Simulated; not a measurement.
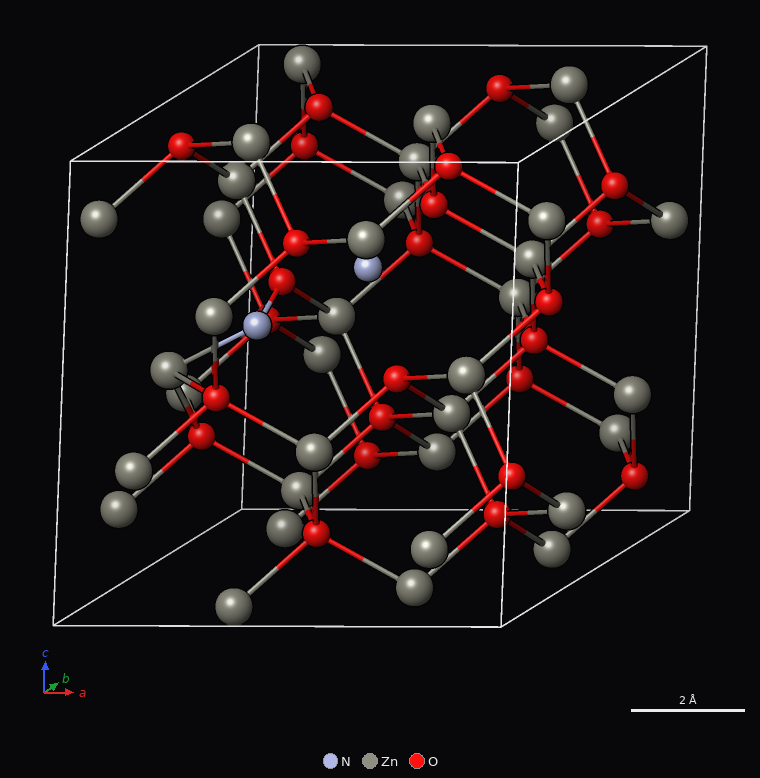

*The structure as given in the input (ball-and-stick view of the cell of the calculation, seen slightly off an axis). An atom can appear more than once, as a periodic image.*

# Run report: Zn23N2O24, geometry relaxation (part 1 of 5)

- system: Zn23N2O24 (defect cell, 49 atoms in the cell)
- method: DFT PBE, scalar-relativistic, plane waves, PAW, no spin polarisation

The structure derives from an entry of the Crystallography Open Database.

### Log
```
Engine: dft, aarch64-unknown-linux-gnu
Pseudopotentials: kind: paw
Pseudopotential: N, paw, valence charge 5, recommended cutoff 420 eV (normal), N.paw
Pseudopotential: Zn, paw, valence charge 12, recommended cutoff 420 eV (normal), Zn.paw
Pseudopotential: O, paw, valence charge 6, recommended cutoff 420 eV (normal), O.paw
Functional definition: PBE
  parameter kappa = 0.804
  parameter beta = 0.06672455060314922
  exchange = pbe_x(kappa = kappa, mu = beta*pi^2/3)
  correlation = pbe_c(beta = beta)
Crystal: 49 atoms, lattice volume = 591.627 Å³
Basis set: ecut = 420 eV, 11543 PW (Γ), exchange–correlation on 120×120×120 points (8 copies of the dense FFT grid, shifted against one another)
Bands: 264, of which v1, the nominal top of the filled ones, is band 215 counted from 1 (214 counted from 0)
Symmetry: 1 space group operations
Space group: P1 (ITA 1), of the structure as read, at distance tolerance 8.4e-5 Å
k-points: 4 of 8 (time reversal used)
Non-local potential: N, projectors of the file, l = 0: 2, l = 1: 2, l = 2: 1
Non-local potential: Zn, projectors of the file, l = 0: 2, l = 1: 2, l = 2: 3, l = 3: 1
Non-local potential: O, projectors of the file, l = 0: 2, l = 1: 2, l = 2: 1
PAW form: soft (Blöchl's): semilocal exchange-correlation on the pseudo side does not see the compensation charge
PAW one-centre angular grid: N, 110 points (default); XC on 64 Gauss nodes
PAW one-centre angular grid: Zn, 590 points (default); XC on 64 Gauss nodes
PAW one-centre angular grid: O, 110 points (default); XC on 64 Gauss nodes
Initial density: superposition of atomic densities (neutral atoms: chi_scale 0, normalization atom), corrected by the library's trained network
Initial wavefunctions: pseudopotential atomic-orbital guess
Functional: x = pbe(κ = 0.804, μ = 0.2195149727645171), c = pbe(β = 0.06672455060314922)
SCF iter   1: F=—  HF=-90717.380975 eV  |F-HF|=—  |Δ(HF+E_count)|=         —  Δρ=2.01e-2  dr2=1.80e0  ethr=1.77e-3  ⟨swp⟩=6.0  Hψ=4417  notcnv=0
preconditioner: auto → Resta (q_TF=auto, 2.587 Å⁻¹)  ε∞=7.6  [insulator: Δε(μ)=0.072 eV  Ē_g=12.287 eV  σ=0.010 eV  W_gap=1.00  n_scr=172 (ndim 8)  ℏωp=31.7 eV  f_vac=0.038  D(μ)=0.00/eV (n_scr^D=0)  ε∞_Penn≈7.6]
SCF iter   2: F=—  HF=-90717.535493 eV  |F-HF|=—  |Δ(HF+E_count)|=   1.55e-1  Δρ=3.15e-2  dr2=3.43e0  ethr=4.19e-4  ⟨swp⟩=3.0  Hψ=2108  notcnv=0  defer=164
SCF iter   3: F=—  HF=-90717.210173 eV  |F-HF|=—  |Δ(HF+E_count)|=   3.25e-1  Δρ=2.54e-2  dr2=1.67e0  ethr=4.19e-4  ⟨swp⟩=2.0  Hψ=1642  notcnv=0  defer=161
SCF iter   4: F=—  HF=-90717.198349 eV  |F-HF|=—  |Δ(HF+E_count)|=   1.18e-2  Δρ=1.80e-2  dr2=7.26e-1  ethr=3.87e-4  ⟨swp⟩=2.0  Hψ=907  notcnv=0  defer=162
SCF iter   5: F=—  HF=-90717.218826 eV  |F-HF|=—  |Δ(HF+E_count)|=   2.05e-2  Δρ=1.87e-2  dr2=9.51e-1  ethr=1.69e-4  ⟨swp⟩=1.5  Hψ=1053  notcnv=0  defer=169
SCF iter   6: F=—  HF=-90717.176885 eV  |F-HF|=—  |Δ(HF+E_count)|=   4.19e-2  Δρ=1.62e-2  dr2=7.49e-1  ethr=1.69e-4  ⟨swp⟩=1.0  Hψ=1052  notcnv=0  defer=169
SCF iter   7: F=—  HF=-90717.210895 eV  |F-HF|=—  |Δ(HF+E_count)|=   3.40e-2  Δρ=2.47e-2  dr2=2.03e0  ethr=1.69e-4  ⟨swp⟩=1.2  Hψ=888  notcnv=0  defer=169  recentre
SCF iter   8: F=—  HF=-90717.157357 eV  |F-HF|=—  |Δ(HF+E_count)|=   5.35e-2  Δρ=1.00e-2  dr2=2.81e-1  ethr=1.69e-4  ⟨swp⟩=1.5  Hψ=889  notcnv=0  defer=169
SCF iter   9: F=—  HF=-90717.181386 eV  |F-HF|=—  |Δ(HF+E_count)|=   2.40e-2  Δρ=2.32e-2  dr2=1.67e0  ethr=6.53e-5  ⟨swp⟩=1.8  Hψ=972  notcnv=0  defer=169  recentre
SCF iter  10: F=—  HF=-90717.153374 eV  |F-HF|=—  |Δ(HF+E_count)|=   2.80e-2  Δρ=1.09e-3  dr2=7.67e-3  ethr=6.53e-5  ⟨swp⟩=1.0  Hψ=969  notcnv=0  defer=169
SCF iter  11: F=—  HF=-90717.155010 eV  |F-HF|=—  |Δ(HF+E_count)|=   1.64e-3  Δρ=4.68e-3  dr2=5.14e-2  ethr=1.78e-6  ⟨swp⟩=2.0  Hψ=1756  notcnv=0  defer=169
SCF iter  12: F=—  HF=-90717.154457 eV  |F-HF|=—  |Δ(HF+E_count)|=   5.52e-4  Δρ=3.40e-3  dr2=3.81e-2  ethr=1.78e-6  ⟨swp⟩=2.0  Hψ=899  notcnv=0  defer=169
SCF iter  13: F=—  HF=-90717.154123 eV  |F-HF|=—  |Δ(HF+E_count)|=   3.34e-4  Δρ=8.77e-4  dr2=2.12e-3  ethr=1.78e-6  ⟨swp⟩=1.0  Hψ=969  notcnv=0  defer=169
SCF iter  14: F=—  HF=-90717.154109 eV  |F-HF|=—  |Δ(HF+E_count)|=   1.39e-5  Δρ=2.74e-4  dr2=2.04e-4  ethr=4.92e-7  ⟨swp⟩=1.0  Hψ=887  notcnv=0  defer=169
SCF iter  15: F=—  HF=-90717.154106 eV  |F-HF|=—  |Δ(HF+E_count)|=   2.94e-6  Δρ=2.98e-4  dr2=1.99e-4  ethr=4.74e-8  ⟨swp⟩=1.2  Hψ=888  notcnv=0  defer=169
SCF iter  16: F=—  HF=-90717.154101 eV  |F-HF|=—  |Δ(HF+E_count)|=   5.41e-6  Δρ=6.66e-5  dr2=2.59e-5  ethr=4.62e-8  ⟨swp⟩=1.0  Hψ=887  notcnv=0  defer=169
SCF iter  17: F=-90717.154100 eV  HF=-90717.154100 eV  |F-HF|=6.28e-7  |Δ(HF+E_count)|=   4.83e-7  Δρ=2.58e-5  dr2=1.55e-6  ethr=3.63e-9  ⟨swp⟩=16.2  Hψ=9211  notcnv=0
SCF 1 converged in 17 iterations: F = -90717.154100 eV  dr2 = 1.55e-6
  greatest PAW one-centre occupation: 0.988 electrons in one spin orbital (limit 2), on the Zn atom at site 22 (counted from 0), in its partial waves of l = 2
relax step   1: F+E_penalty+E_count = -90717.15409962 eV  Δ(F+E_penalty+E_count) = +0.000e0 eV  max|allowed force component| = 3.461e0 eV/Å  Δτ_max = 0.0000 Å  (17 SCF iters, dr2 threshold 1.56e-5 eV, accepted)
Initial density: handed on by an earlier stage of this run
Initial wavefunctions: those handed on with the density
iter 1 solved again at ethr=3.62e-4 eV; its pass at ethr=3.10e-3 eV (dr2=1.56e0 eV) is discarded
SCF iter   1: F=—  HF=-90719.070516 eV  |F-HF|=—  |Δ(HF+E_count)|=         —  Δρ=2.75e-2  dr2=1.56e0  ethr=3.62e-4  ⟨swp⟩=1.0  Hψ=3666  notcnv=0  defer=169
preconditioner: auto → LDOS  [insulator: Δε(μ)=0.038 eV  Ē_g=12.335 eV  σ=0.010 eV  W_gap=0.99  n_scr=172 (ndim 8)  ℏωp=31.7 eV  f_vac=0.039  D(μ)=1.97/eV (n_scr^D=6)  ε∞_Penn≈7.6  β→1.0]
SCF iter   2: F=—  HF=-90719.736870 eV  |F-HF|=—  |Δ(HF+E_count)|=   6.66e-1  Δρ=4.20e-2  dr2=3.94e0  ethr=3.62e-4  ⟨swp⟩=3.0  Hψ=1786  notcnv=0  defer=169  recentre
preconditioner: auto → Resta (q_TF=auto, 2.587 Å⁻¹)  ε∞=7.6  [insulator: Δε(μ)=0.383 eV  Ē_g=12.340 eV  σ=0.010 eV  W_gap=1.00  n_scr=172 (ndim 8)  ℏωp=31.7 eV  f_vac=0.040  D(μ)=0.00/eV (n_scr^D=0)  ε∞_Penn≈7.6  β→0.5]
SCF iter   3: F=—  HF=-90719.024889 eV  |F-HF|=—  |Δ(HF+E_count)|=   7.12e-1  Δρ=2.35e-2  dr2=1.23e0  ethr=3.62e-4  ⟨swp⟩=2.0  Hψ=2103  notcnv=0  defer=169
SCF iter   4: F=—  HF=-90719.053684 eV  |F-HF|=—  |Δ(HF+E_count)|=   2.88e-2  Δρ=2.15e-2  dr2=1.09e0  ethr=2.87e-4  ⟨swp⟩=3.0  Hψ=1780  notcnv=0  defer=169
SCF iter   5: F=—  HF=-90718.998928 eV  |F-HF|=—  |Δ(HF+E_count)|=   5.48e-2  Δρ=1.91e-2  dr2=7.40e-1  ethr=2.52e-4  ⟨swp⟩=2.0  Hψ=1243  notcnv=0  defer=169
SCF iter   6: F=—  HF=-90718.951355 eV  |F-HF|=—  |Δ(HF+E_count)|=   4.76e-2  Δρ=3.17e-3  dr2=6.25e-2  ethr=1.72e-4  ⟨swp⟩=1.8  Hψ=890  notcnv=0  defer=169
SCF iter   7: F=—  HF=-90718.956544 eV  |F-HF|=—  |Δ(HF+E_count)|=   5.19e-3  Δρ=1.12e-2  dr2=4.10e-1  ethr=1.45e-5  ⟨swp⟩=3.0  Hψ=1778  notcnv=0  defer=169
SCF iter   8: F=—  HF=-90718.955877 eV  |F-HF|=—  |Δ(HF+E_count)|=   6.67e-4  Δρ=1.33e-2  dr2=3.91e-1  ethr=1.45e-5  ⟨swp⟩=2.0  Hψ=1828  notcnv=0  defer=169
SCF iter   9: F=—  HF=-90718.951987 eV  |F-HF|=—  |Δ(HF+E_count)|=   3.89e-3  Δρ=7.22e-3  dr2=1.12e-1  ethr=1.45e-5  ⟨swp⟩=1.0  Hψ=930  notcnv=0  defer=169
SCF iter  10: F=—  HF=-90718.950215 eV  |F-HF|=—  |Δ(HF+E_count)|=   1.77e-3  Δρ=1.53e-3  dr2=4.99e-3  ethr=1.45e-5  ⟨swp⟩=1.0  Hψ=887  notcnv=0  defer=169
SCF iter  11: F=—  HF=-90718.950743 eV  |F-HF|=—  |Δ(HF+E_count)|=   5.28e-4  Δρ=4.67e-3  dr2=4.84e-2  ethr=1.16e-6  ⟨swp⟩=2.0  Hψ=1748  notcnv=0  defer=169
SCF iter  12: F=—  HF=-90718.950132 eV  |F-HF|=—  |Δ(HF+E_count)|=   6.11e-4  Δρ=1.01e-3  dr2=2.27e-3  ethr=1.16e-6  ⟨swp⟩=1.0  Hψ=887  notcnv=0  defer=169
SCF iter  13: F=—  HF=-90718.950133 eV  |F-HF|=—  |Δ(HF+E_count)|=   1.16e-6  Δρ=8.15e-4  dr2=1.38e-3  ethr=5.28e-7  ⟨swp⟩=1.0  Hψ=887  notcnv=0  defer=169
SCF iter  14: F=—  HF=-90718.950118 eV  |F-HF|=—  |Δ(HF+E_count)|=   1.46e-5  Δρ=4.55e-4  dr2=4.45e-4  ethr=3.21e-7  ⟨swp⟩=1.0  Hψ=887  notcnv=0  defer=169
SCF iter  15: F=-90718.950106 eV  HF=-90718.950114 eV  |F-HF|=7.85e-6  |Δ(HF+E_count)|=   4.60e-6  Δρ=8.09e-5  dr2=1.53e-5  ethr=2.33e-8  ⟨swp⟩=18.8  Hψ=9516  notcnv=0
SCF 2 converged in 15 iterations: F = -90718.950106 eV  dr2 = 1.53e-5
[... from here on the iterations of each SCF are left out, up to the last one ...]
relax step   2: F+E_penalty+E_count = -90718.95010581 eV  Δ(F+E_penalty+E_count) = -1.796e0 eV  max|allowed force component| = 2.241e0 eV/Å  Δτ_max = 0.1985 Å  (15 SCF iters, dr2 threshold 1.00e-4 eV, accepted)
[... from here on the SCF iterations and repeated set-up lines of each step are left out, up to the last step ...]
SCF 3 converged in 13 iterations: F = -90720.149610 eV  dr2 = 2.94e-5
relax step   3: F+E_penalty+E_count = -90720.14961005 eV  Δ(F+E_penalty+E_count) = -1.200e0 eV  max|allowed force component| = 1.662e0 eV/Å  Δτ_max = 0.1955 Å  (13 SCF iters, dr2 threshold 1.00e-4 eV, accepted)
SCF 4 converged in 11 iterations: F = -90720.911338 eV  dr2 = 4.29e-5
relax step   4: F+E_penalty+E_count = -90720.91133841 eV  Δ(F+E_penalty+E_count) = -7.617e-1 eV  max|allowed force component| = 1.871e0 eV/Å  Δτ_max = 0.1947 Å  (11 SCF iters, dr2 threshold 1.00e-4 eV, accepted)
SCF 5 converged in 10 iterations: F = -90721.624972 eV  dr2 = 1.41e-5
relax step   5: F+E_penalty+E_count = -90721.62497169 eV  Δ(F+E_penalty+E_count) = -7.136e-1 eV  max|allowed force component| = 2.226e0 eV/Å  Δτ_max = 0.1949 Å  (10 SCF iters, dr2 threshold 1.00e-4 eV, accepted)
SCF 6 converged in 8 iterations: F = -90722.710758 eV  dr2 = 4.32e-5
relax step   6: F+E_penalty+E_count = -90722.71075767 eV  Δ(F+E_penalty+E_count) = -1.086e0 eV  max|allowed force component| = 3.211e0 eV/Å  Δτ_max = 0.1918 Å  (8 SCF iters, dr2 threshold 1.00e-4 eV, accepted)
SCF 7 converged in 8 iterations: F = -90724.388906 eV  dr2 = 2.80e-5
relax step   7: F+E_penalty+E_count = -90724.38890582 eV  Δ(F+E_penalty+E_count) = -1.678e0 eV  max|allowed force component| = 4.096e0 eV/Å  Δτ_max = 0.1977 Å  (8 SCF iters, dr2 threshold 1.00e-4 eV, accepted)
SCF 8 converged in 7 iterations: F = -90725.591949 eV  dr2 = 5.84e-5
relax step   8: F+E_penalty+E_count = -90725.59194926 eV  Δ(F+E_penalty+E_count) = -1.203e0 eV  max|allowed force component| = 2.960e0 eV/Å  Δτ_max = 0.1950 Å  (7 SCF iters, dr2 threshold 1.00e-4 eV, accepted)
SCF 9 converged in 7 iterations: F = -90725.883426 eV  dr2 = 3.53e-5
relax step   9: F+E_penalty+E_count = -90725.88342633 eV  Δ(F+E_penalty+E_count) = -2.915e-1 eV  max|allowed force component| = 9.754e-1 eV/Å  Δτ_max = 0.2000 Å  (7 SCF iters, dr2 threshold 1.00e-4 eV, accepted)
SCF 10 converged in 7 iterations: F = -90725.702198 eV  dr2 = 3.06e-5
relax step  10: F+E_penalty+E_count = -90725.70219849 eV  Δ(F+E_penalty+E_count) = +1.812e-1 eV  max|allowed force component| = 1.478e0 eV/Å  Δτ_max = 0.2000 Å  (7 SCF iters, dr2 threshold 1.00e-4 eV, rejected (line search))
SCF 11 converged in 10 iterations: F = -90725.990082 eV  dr2 = 7.14e-8
relax step  11: F+E_penalty+E_count = -90725.99008169 eV  Δ(F+E_penalty+E_count) = -1.067e-1 eV  max|allowed force component| = 2.752e-1 eV/Å  Δτ_max = 0.0958 Å  (10 SCF iters, accepted)
SCF 12 converged in 8 iterations: F = -90726.040266 eV  dr2 = 1.12e-6
relax step  12: F+E_penalty+E_count = -90726.04026578 eV  Δ(F+E_penalty+E_count) = -5.018e-2 eV  max|allowed force component| = 3.261e-1 eV/Å  Δτ_max = 0.1000 Å  (8 SCF iters, dr2 threshold 6.03e-6 eV, accepted)
SCF 13 converged in 8 iterations: F = -90726.075596 eV  dr2 = 2.50e-6
relax step  13: F+E_penalty+E_count = -90726.07559595 eV  Δ(F+E_penalty+E_count) = -3.533e-2 eV  max|allowed force component| = 2.407e-1 eV/Å  Δτ_max = 0.1465 Å  (8 SCF iters, dr2 threshold 8.47e-6 eV, accepted)
SCF 14 converged in 7 iterations: F = -90725.880026 eV  dr2 = 2.85e-5
relax step  14: F+E_penalty+E_count = -90725.88002565 eV  Δ(F+E_penalty+E_count) = +1.956e-1 eV  max|allowed force component| = 5.955e-1 eV/Å  Δτ_max = 0.2000 Å  (7 SCF iters, dr2 threshold 3.16e-5 eV, rejected (line search))
SCF 15 converged in 10 iterations: F = -90726.087633 eV  dr2 = 9.61e-8
relax step  15: F+E_penalty+E_count = -90726.08763324 eV  Δ(F+E_penalty+E_count) = -1.204e-2 eV  max|allowed force component| = 8.963e-2 eV/Å  Δτ_max = 0.1000 Å  (10 SCF iters, accepted)
SCF 16 converged in 9 iterations: F = -90726.098157 eV  dr2 = 7.27e-8
relax step  16: F+E_penalty+E_count = -90726.09815692 eV  Δ(F+E_penalty+E_count) = -1.052e-2 eV  max|allowed force component| = 1.607e-1 eV/Å  Δτ_max = 0.1000 Å  (9 SCF iters, dr2 threshold 1.11e-6 eV, accepted)
SCF 17 converged in 8 iterations: F = -90726.110120 eV  dr2 = 2.38e-6
relax step  17: F+E_penalty+E_count = -90726.11012044 eV  Δ(F+E_penalty+E_count) = -1.196e-2 eV  max|allowed force component| = 2.643e-1 eV/Å  Δτ_max = 0.1479 Å  (8 SCF iters, dr2 threshold 3.58e-6 eV, accepted)
SCF 18 converged in 5 iterations: F = -90726.112967 eV  dr2 = 2.51e-5
relax step  18: F+E_penalty+E_count = -90726.11296697 eV  Δ(F+E_penalty+E_count) = -2.847e-3 eV  max|allowed force component| = 1.587e-1 eV/Å  Δτ_max = 0.0389 Å  (5 SCF iters, dr2 threshold 6.98e-5 eV, accepted)
SCF 19 converged in 7 iterations: F = -90726.113154 eV  dr2 = 7.38e-6
relax step  19: F+E_penalty+E_count = -90726.11315354 eV  Δ(F+E_penalty+E_count) = -1.866e-4 eV  max|allowed force component| = 3.359e-1 eV/Å  Δτ_max = 0.1397 Å  (7 SCF iters, dr2 threshold 9.08e-6 eV, accepted)
SCF 20 converged in 5 iterations: F = -90726.124728 eV  dr2 = 3.27e-5
relax step  20: F+E_penalty+E_count = -90726.12472783 eV  Δ(F+E_penalty+E_count) = -1.157e-2 eV  max|allowed force component| = 1.464e-1 eV/Å  Δτ_max = 0.0444 Å  (5 SCF iters, dr2 threshold 4.07e-5 eV, accepted)
SCF 21 converged in 8 iterations: F = -90726.141890 eV  dr2 = 3.51e-6
relax step  21: F+E_penalty+E_count = -90726.14188962 eV  Δ(F+E_penalty+E_count) = -1.716e-2 eV  max|allowed force component| = 1.969e-1 eV/Å  Δτ_max = 0.1555 Å  (8 SCF iters, dr2 threshold 4.07e-6 eV, accepted)
SCF 22 converged in 8 iterations: F = -90726.124731 eV  dr2 = 5.32e-6
relax step  22: F+E_penalty+E_count = -90726.12473129 eV  Δ(F+E_penalty+E_count) = +1.716e-2 eV  max|allowed force component| = 6.949e-1 eV/Å  Δτ_max = 0.1904 Å  (8 SCF iters, dr2 threshold 7.37e-6 eV, rejected (line search))
SCF 23 converged in 10 iterations: F = -90726.155070 eV  dr2 = 4.01e-8
relax step  23: F+E_penalty+E_count = -90726.15507021 eV  Δ(F+E_penalty+E_count) = -1.318e-2 eV  max|allowed force component| = 1.185e-1 eV/Å  Δτ_max = 0.0952 Å  (10 SCF iters, accepted)
SCF 24 converged in 7 iterations: F = -90726.159103 eV  dr2 = 4.23e-6
relax step  24: F+E_penalty+E_count = -90726.15910297 eV  Δ(F+E_penalty+E_count) = -4.033e-3 eV  max|allowed force component| = 2.424e-1 eV/Å  Δτ_max = 0.0975 Å  (7 SCF iters, dr2 threshold 5.09e-6 eV, accepted)
SCF 25 converged in 5 iterations: F = -90726.162565 eV  dr2 = 1.74e-5
relax step  25: F+E_penalty+E_count = -90726.16256509 eV  Δ(F+E_penalty+E_count) = -3.462e-3 eV  max|allowed force component| = 9.164e-2 eV/Å  Δτ_max = 0.0349 Å  (5 SCF iters, dr2 threshold 2.13e-5 eV, accepted)
SCF 26 converged in 8 iterations: F = -90726.163300 eV  dr2 = 7.29e-7
relax step  26: F+E_penalty+E_count = -90726.16330039 eV  Δ(F+E_penalty+E_count) = -7.353e-4 eV  max|allowed force component| = 1.270e-1 eV/Å  Δτ_max = 0.1092 Å  (8 SCF iters, dr2 threshold 1.20e-6 eV, accepted)
SCF 27 converged in 6 iterations: F = -90726.168014 eV  dr2 = 1.25e-6
relax step  27: F+E_penalty+E_count = -90726.16801387 eV  Δ(F+E_penalty+E_count) = -4.713e-3 eV  max|allowed force component| = 5.029e-2 eV/Å  Δτ_max = 0.0177 Å  (6 SCF iters, dr2 threshold 2.31e-6 eV, accepted)
SCF 28 converged in 9 iterations: F = -90726.173017 eV  dr2 = 5.89e-8
relax step  28: F+E_penalty+E_count = -90726.17301681 eV  Δ(F+E_penalty+E_count) = -5.003e-3 eV  max|allowed force component| = 2.352e-1 eV/Å  Δτ_max = 0.0846 Å  (9 SCF iters, accepted)
SCF 29 converged in 7 iterations: F = -90726.171865 eV  dr2 = 4.38e-6
```

Timing: the PBE relaxation behind this (49 atoms in its input) took 16 min of wall time on 8 threads of Arm Neoverse V1, with a peak memory of 3.2 GiB. Command: `dft run input.yaml --threads 8 --pin off --max-ram 22528MiB --backend cpu --events-out ev --progress --plain --runs-dir out`. The host was shared, so the time is rough. The program was a development build.
